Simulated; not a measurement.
# Vibrational spectrum of crystalline Zn

Zn (space group Fm3̄m, No. 225), with a = 3.845 Å. Frequencies computed with PBE+D3(BJ) by density-functional perturbation theory on 4 × 4 × 4 wavevectors (a plane-wave cutoff of 420 eV and 16 × 16 × 16 k-points), at the computed lattice constants.

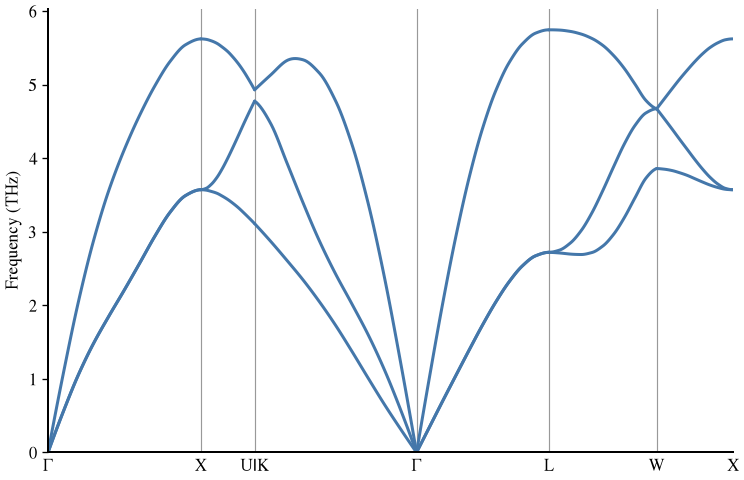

There is one atom in the primitive cell, so all three branches are acoustic. On the lines shown the spectrum ends at 5.75 THz, at L. Along Γ–X, for example, the two lowest branches coincide: they are the transverse acoustic pair, which reaches 3.57 THz at X. The slopes of the acoustic branches next to Γ give speeds of sound towards X of 2.1 km/s for the two transverse waves and 4.1 km/s for the longitudinal one.

Zn normally takes another structure (P6₃/mmc).

The underlying crystal structure is not the ambient form of Zn, or its cell was measured under non-ambient conditions.

The run (DFPT phonons, PBE+D3(BJ), Zn, 1 atom, k-mesh 16×16×16, cutoff 420 eV, q-mesh 4×4×4) took 100 s on 4 threads of Intel Xeon 6975P-C (Granite Rapids), shared host.
